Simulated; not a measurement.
## Run report: OsSi, single-point calculation

The run: single-point calculation of OsSi (P1, 8 atoms in the cell). Method and program: DFT PBE, scalar-relativistic, plane waves, PAW, no spin polarisation.

The structure derives from an entry of the Crystallography Open Database. Figures and captions count atoms from 1; the log counts them from 0 in places.

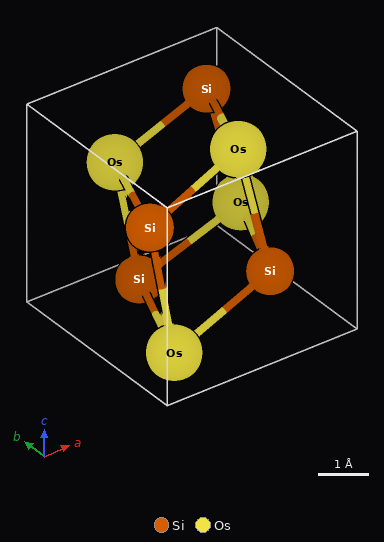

*The structure as given in the input (ball-and-stick view of the cell of the calculation, seen at an oblique angle). An atom can appear more than once, as a periodic image.*

### Input file
```yaml
crystal:
  lattice:
    - [4.729, 0.0, 0.0]
    - [0.0, 4.729, 0.0]
    - [0.0, 0.0, 4.729]
  atoms:
    - { symbol: Si, position: [0.8321427588, 0.845998235, 0.836248396] }
    - { symbol: Si, position: [0.66, 0.16, 0.34] }
    - { symbol: Si, position: [0.34, 0.66, 0.16] }
    - { symbol: Si, position: [0.16, 0.34, 0.66] }
    - { symbol: Os, position: [0.14, 0.14, 0.14] }
    - { symbol: Os, position: [0.36, 0.86, 0.64] }
    - { symbol: Os, position: [0.64, 0.36, 0.86] }
    - { symbol: Os, position: [0.86, 0.64, 0.36] }
basis:
  ecutwfc: 420
  fft_grid_basis: typed
kpoints:
  mp_grid: { grid: [8, 8, 8] }
hamiltonian:
  xc: pbe
  pseudopotentials: { kind: paw }
scf:
  occupations: { method: gaussian, width: 0.05 }
output:
  forces: true
  stress: true
  eigenvalues: true
  bader: true
  write_density: true
  volumetric_format: npy
```

Command:
```bash
dft run input.yaml --threads 2 --pin off --max-ram 4096MiB --backend cpu --events-out ev --progress --plain --runs-dir out
```

### Log
```
Engine: dft, x86_64-unknown-linux-gnu
Pseudopotentials: kind: paw
Pseudopotential: Si, paw, valence charge 4, recommended cutoff 420 eV (normal), Si.paw
Pseudopotential: Os, paw, valence charge 16, recommended cutoff 420 eV (normal), Os.paw
Functional definition: PBE
  parameter kappa = 0.804
  parameter beta = 0.06672455060314922
  exchange = pbe_x(kappa = kappa, mu = beta*pi^2/3)
  correlation = pbe_c(beta = beta)
Crystal: 8 atoms, lattice volume = 105.757 Å³
Basis set: ecut = 420 eV, 2103 PW (Γ), exchange–correlation on 64×64×64 points (8 copies of the dense FFT grid, shifted against one another)
Bands: 48, of which v1, the nominal top of the filled ones, is band 40 counted from 1 (39 counted from 0)
Symmetry: 1 space group operations
Space group: P1 (ITA 1), of the structure as read, at distance tolerance 4.7e-5 Å
k-points: 260 of 512 (time reversal used)
Non-local potential: Si, projectors of the file, l = 0: 2, l = 1: 2, l = 2: 2
Non-local potential: Os, projectors of the file, l = 0: 3, l = 1: 2, l = 2: 2, l = 3: 1
PAW form: soft (Blöchl's): semilocal exchange-correlation on the pseudo side does not see the compensation charge
PAW one-centre angular grid: Si, 110 points (default); XC on 64 Gauss nodes
PAW one-centre angular grid: Os, 590 points (default); XC on 64 Gauss nodes
Initial density: superposition of atomic densities (neutral atoms: chi_scale 0, normalization atom), corrected by the library's trained network
Initial wavefunctions: pseudopotential atomic-orbital guess
Functional: x = pbe(κ = 0.804, μ = 0.2195149727645171), c = pbe(β = 0.06672455060314922)
SCF iter   1: F=—  HF=-48083.936796 eV  |F-HF|=—  |Δ(HF+E_count)|=         —  Δρ=9.06e-3  dr2=3.60e-2  ethr=1.77e-3  ⟨swp⟩=6.4  Hψ=47744  notcnv=0  defer=8
preconditioner: auto → Resta (q_TF=auto, 2.604 Å⁻¹)  ε∞=12.8  [insulator: Δε(μ)=0.377 eV  Ē_g=7.288 eV  σ=0.050 eV  W_gap=1.00  n_scr=26 (ndim 8)  ℏωp=25.0 eV  f_vac=0.000  D(μ)=0.00/eV (n_scr^D=0)  ε∞_Penn≈12.8]
SCF iter   2: F=—  HF=-48083.934128 eV  |F-HF|=—  |Δ(HF+E_count)|=   2.67e-3  Δρ=5.01e-3  dr2=1.14e-2  ethr=4.49e-5  ⟨swp⟩=1.6  Hψ=14887  notcnv=0  defer=96
SCF iter   3: F=—  HF=-48083.933258 eV  |F-HF|=—  |Δ(HF+E_count)|=   8.70e-4  Δρ=4.35e-4  dr2=1.08e-4  ethr=1.42e-5  ⟨swp⟩=2.0  Hψ=17965  notcnv=0  defer=4
automatic band count: iteration 3 solves 47 bands in place of 48: the levels show a gap, and the empty bands left out lie too high to hold charge; the band table lists the bands solved (type scf.n_extra_bands for more)
SCF iter   4: F=—  HF=-48083.933236 eV  |F-HF|=—  |Δ(HF+E_count)|=   2.17e-5  Δρ=1.09e-4  dr2=8.56e-6  ethr=1.35e-7  ⟨swp⟩=2.1  Hψ=21322  notcnv=0  defer=4
SCF iter   5: F=—  HF=-48083.933312 eV  |F-HF|=—  |Δ(HF+E_count)|=   7.62e-5  Δρ=1.87e-5  dr2=3.34e-7  ethr=1.07e-8  ⟨swp⟩=2.0  Hψ=17267  notcnv=0  defer=4
SCF iter   6: F=-48083.933312 eV  HF=-48083.933312 eV  |F-HF|=1.35e-9  |Δ(HF+E_count)|=   5.32e-8  Δρ=3.51e-6  dr2=1.02e-8  ethr=1.25e-10  ⟨swp⟩=8.3  Hψ=47920  notcnv=0
SCF 1 converged in 6 iterations: F = -48083.933312 eV  dr2 = 1.02e-8
  greatest PAW one-centre occupation: 1.000 electrons in one spin orbital (limit 2), on the Os atom at site 6 (counted from 0), in its partial waves of l = 0
```

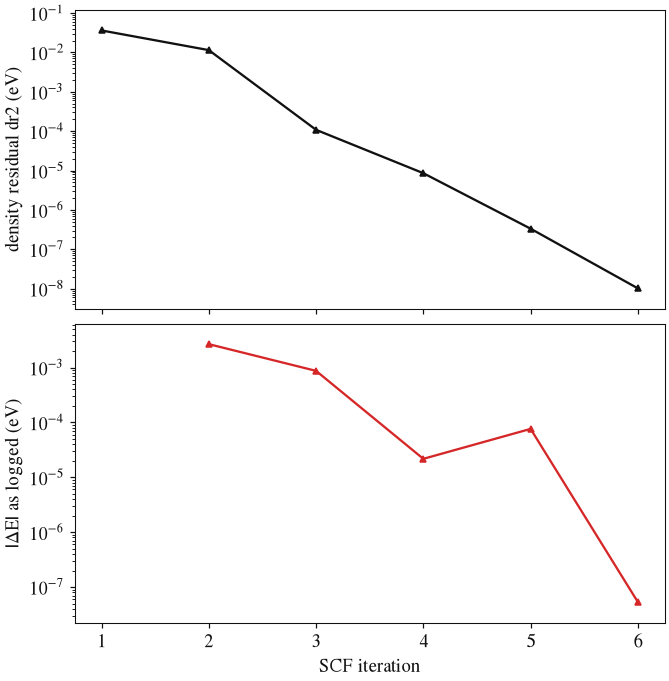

*Convergence of the self-consistent field: density residual dr2 and size of the energy change against the SCF iteration.*

The residual falls at every step.

```
SCF converged after 6 iterations
Free energy (F): -48083.933312 eV
Harris-Foulkes:  -48083.933312 eV  (|F-HF|=1.35e-9)
Internal energy: -48083.933312 eV  (E = F + TS)
E sigma→0 (E₀):  -48083.933312 eV
Fermi energy:    19.900776 eV
--- Per-component energies (eV) ---
  E_band       = -435.065878
  E_kinetic    = 2444.409683
  E_local      = -4935.706835  (includes V_loc(G=0)·N_el)
  E_nonlocal   = 88.969306
  E_hartree    = 2079.263067
  E_xc         = -1299.648890
  E_vxc        = -1339.554149  (∫ρ·V_xc dr)
  E_paw        = -38100.465050  (= ΣΔE_a)
  E_vpaw       = -851.710363  (= ΣTr[D̂ρ^β])
  E_aug_tail   = -0.000228  (compensation charges beyond the density's cutoff)
  E_ewald      = -8360.754365
  E_smearing   = -0.000000  (= −TS)
  E_closure    = 0.000000  (closes the sum)
  Σ components = -48083.933312   (vs F -48083.933312, Δ=0.00e0)
--- Forces (eV/Å), atoms counted from 1 ---
  atom   1  Si     0.38087072    -0.25283041     0.18469483
  atom   2  Si     0.05247143     0.07709553    -0.07728318
  atom   3  Si    -0.11367540     0.05417365     0.05155700
  atom   4  Si     0.01849188    -0.01762560     0.04889740
  atom   5  Os    -0.46505335    -0.44474886    -0.44390727
  atom   6  Os     0.14659950     0.47299332    -0.51763836
  atom   7  Os    -0.39652775     0.50101802     0.36123314
  atom   8  Os     0.37682336    -0.39007461     0.39244567
  max |Σ_I F_I| component: 1.05e-6 eV/Å
--- Stress (GPa, compression-positive) ---
        4.857921      -0.202042       0.144646
       -0.202042       4.008332      -0.043429
        0.144646      -0.043429       4.283897
  P = ⅓ Tr σ = 4.3834 GPa (43.834 kbar)
--- Band table (eV; the first three rows and the last of 260) ---
  k-point 0: bands = ["-66.3622", "-66.3390", "-66.3345", "-66.3314", "-26.0774", "-26.0680", "-26.0623", "-25.9111", "-25.9074", "-25.9068", "-25.8888", "-25.7519", "-25.7502", "-25.6893", "-25.6835", "-25.6798", "6.0149", "10.5682", "10.6133", "10.6543", "13.3227", "13.3567", "13.3843", "14.4209", "14.4495", "14.4712", "14.6545", "15.4621", "15.4966", "15.5453", "15.5609", "15.5794", "16.6701", "16.7121", "16.7784", "19.1349", "19.1642", "19.1882", "19.5631", "19.5866", "21.0936", "21.1080", "21.1249", "22.9433", "22.9453", "22.9820", "24.1462"]
  k-point 1: bands = ["-66.3615", "-66.3400", "-66.3349", "-66.3308", "-26.0878", "-26.0719", "-26.0446", "-25.9336", "-25.9147", "-25.8928", "-25.8770", "-25.7492", "-25.7452", "-25.6930", "-25.6863", "-25.6804", "6.1384", "10.1644", "10.6005", "10.9386", "12.9186", "13.4334", "13.6997", "14.0258", "14.2255", "14.7957", "15.0419", "15.3827", "15.4337", "15.5037", "15.6651", "15.6887", "16.4875", "16.7459", "17.0591", "18.8725", "18.9242", "19.4756", "19.5075", "19.5676", "20.7416", "21.0060", "21.3848", "22.7513", "22.9287", "23.1757", "24.1034"]
  k-point 2: bands = ["-66.3594", "-66.3428", "-66.3349", "-66.3301", "-26.0974", "-26.0785", "-26.0186", "-25.9488", "-25.9315", "-25.9044", "-25.8416", "-25.7467", "-25.7303", "-25.7028", "-25.6944", "-25.6823", "6.5013", "9.4947", "10.6753", "11.1089", "12.5881", "13.4533", "13.8332", "14.0070", "14.0697", "14.8295", "15.3140", "15.3505", "15.4888", "15.6320", "15.7401", "15.9219", "16.4804", "16.7532", "17.2399", "18.2435", "18.8015", "19.2999", "19.5541", "19.6585", "20.4502", "20.7149", "21.6329", "22.4749", "22.8178", "23.3303", "23.6787"]
  k-point 259: bands = ["-66.3474", "-66.3433", "-66.3391", "-66.3372", "-26.0646", "-26.0553", "-26.0510", "-26.0473", "-25.8622", "-25.8583", "-25.8578", "-25.8567", "-25.6878", "-25.6835", "-25.6812", "-25.6779", "9.9612", "10.0074", "10.0232", "10.1059", "12.1551", "12.1908", "12.2170", "12.2262", "14.9372", "14.9873", "15.0013", "15.0103", "15.2032", "15.2225", "15.2452", "15.2680", "18.0753", "18.1063", "18.1356", "18.1397", "18.5574", "18.5664", "18.5727", "18.5988", "20.4726", "20.4841", "20.4944", "20.5053", "23.4807", "23.5106", "23.5547"]
--- Bader charges: 8 sites ---
  site symbol  charge [e]  shift [e]
     0     Si      0.9161     0.0093
     1     Si      0.9063     0.0075
     2     Si      0.8966     0.0072
     3     Si      0.8974     0.0072
     4     Os     -0.8878     0.0067
     5     Os     -0.9298     0.0099
     6     Os     -0.9000     0.0073
     7     Os     -0.8988     0.0074
  estimated error of the sums over rays = 7.9e-4 e
```

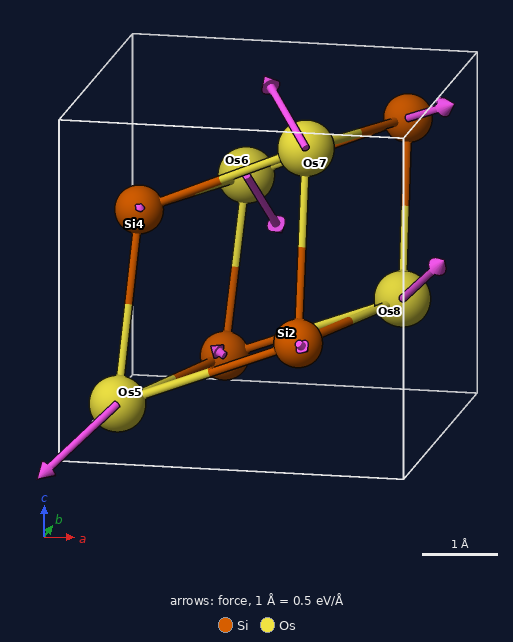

*Forces on the atoms as pink arrows (ball-and-stick view of the cell of the calculation, seen slightly off an axis; atoms are numbered from 1 in the order of the input).*

The largest act on Os5 (0.78 eV/Å); Os7 (0.73 eV/Å); Os6 (0.72 eV/Å); Os8 (0.67 eV/Å), among others. The geometry is not a stationary point of this energy.

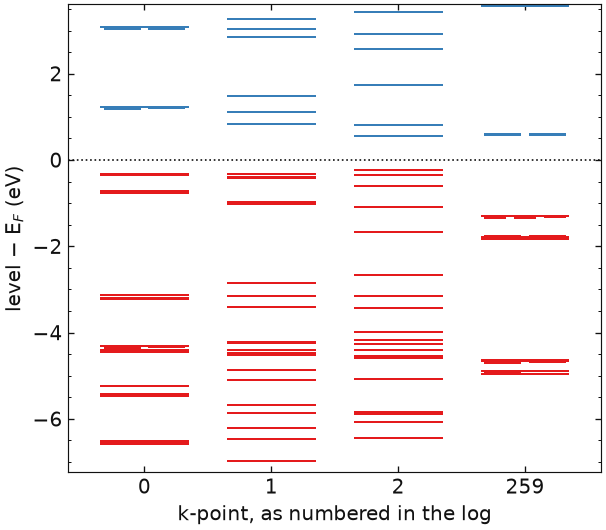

*Kohn–Sham levels near the Fermi level (dotted) at the few k-points that the log prints; levels within 0.02 eV of each other stand side by side.*

Among these points the highest filled and lowest empty levels are 0.79 eV apart; the gap on the full mesh, 0.34 eV, has an edge at a point that isn't printed.

### Results in brief

| quantity | value |
| --- | --- |
| outcome | converged |
| space group (tolerance 0.01 Å) | P1 (1) |
| electrons treated | 80 |
| free energy | −48083.9333 eV |
| Fermi energy | 19.901 eV |
| gap on the k-point mesh | 0.34 eV |
| pressure | 4.38 GPa |
| largest force (length of the vector) | 0.782 eV/Å |
| hardware | 2 threads of Intel Xeon @ 2.50GHz (Skylake/Cascade Lake), 189 GiB of memory available, shared host |
| wall time | 3.3 min (CPU time 6.5 min) |
| peak memory | 1 GiB |

### Notes

Spin–orbit coupling is left out, which matters for Os.
